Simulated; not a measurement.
# InPd: valence photoemission at five photon energies

InPd in the cubic space group Pm3̄m, a = 3.272 Å. Calculated with the LDA functional (a plane-wave cutoff of 420 eV and 12 × 12 × 12 k-points); the density of states was taken on 20 × 20 × 20 k-points. Each shell's density of states is weighted with its atomic cross section and its angular factor (linearly polarised light, analyser at 0°) and broadened (Gaussian of 0.1 eV, Lorentzian of 0.05 eV growing by 0.08 eV per eV of depth).

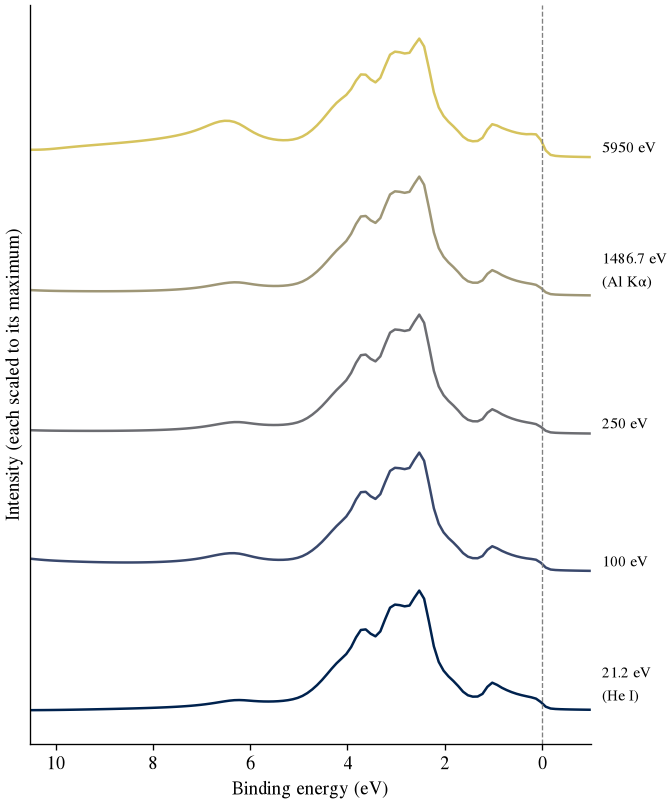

Shares of the plotted intensity:

| photon energy | Pd 4d (%) | In 5s (%) | In 4d (%) | In 5p (%) |
| --- | --- | --- | --- | --- |
| 21.2 eV (He I) | 91 | 0 | 0 | 9 |
| 100 eV | 76 | 7 | 15 | 1 |
| 250 eV | 90 | 3 | 5 | 2 |
| 1486.7 eV (Al Kα) | 85 | 4 | 7 | 4 |
| 5950 eV | 61 | 21 | 6 | 12 |

The strongest peak in the plot stays near 2.5 eV at every photon energy. In 5s gives 0 % of the plotted intensity at 21.2 eV and 21 % at 5950 eV. Another strong line lies outside the plot: In 4d at 14.5 eV (with 100, 250, 1486.7 and 5950 eV photons). Measured levels of such inner shells lie deeper. Spin–orbit coupling, left out here, splits the In 4d line. With the lifetime broadening chosen here, its tail reaches into the plot and counts in the shares.

Measured spectra hold satellites and a background too, and their peaks are shifted by self-energy effects. Spin–orbit coupling is left out; with In it would split and shift some states.

Measured cost: 2.7 s on 4 threads of AMD EPYC 9B14 (Zen 4), shared host (SCF, bands and DOS, LDA, InPd, 2 atoms, k-mesh 12×12×12, cutoff 420 eV, dense mesh 20×20×20).
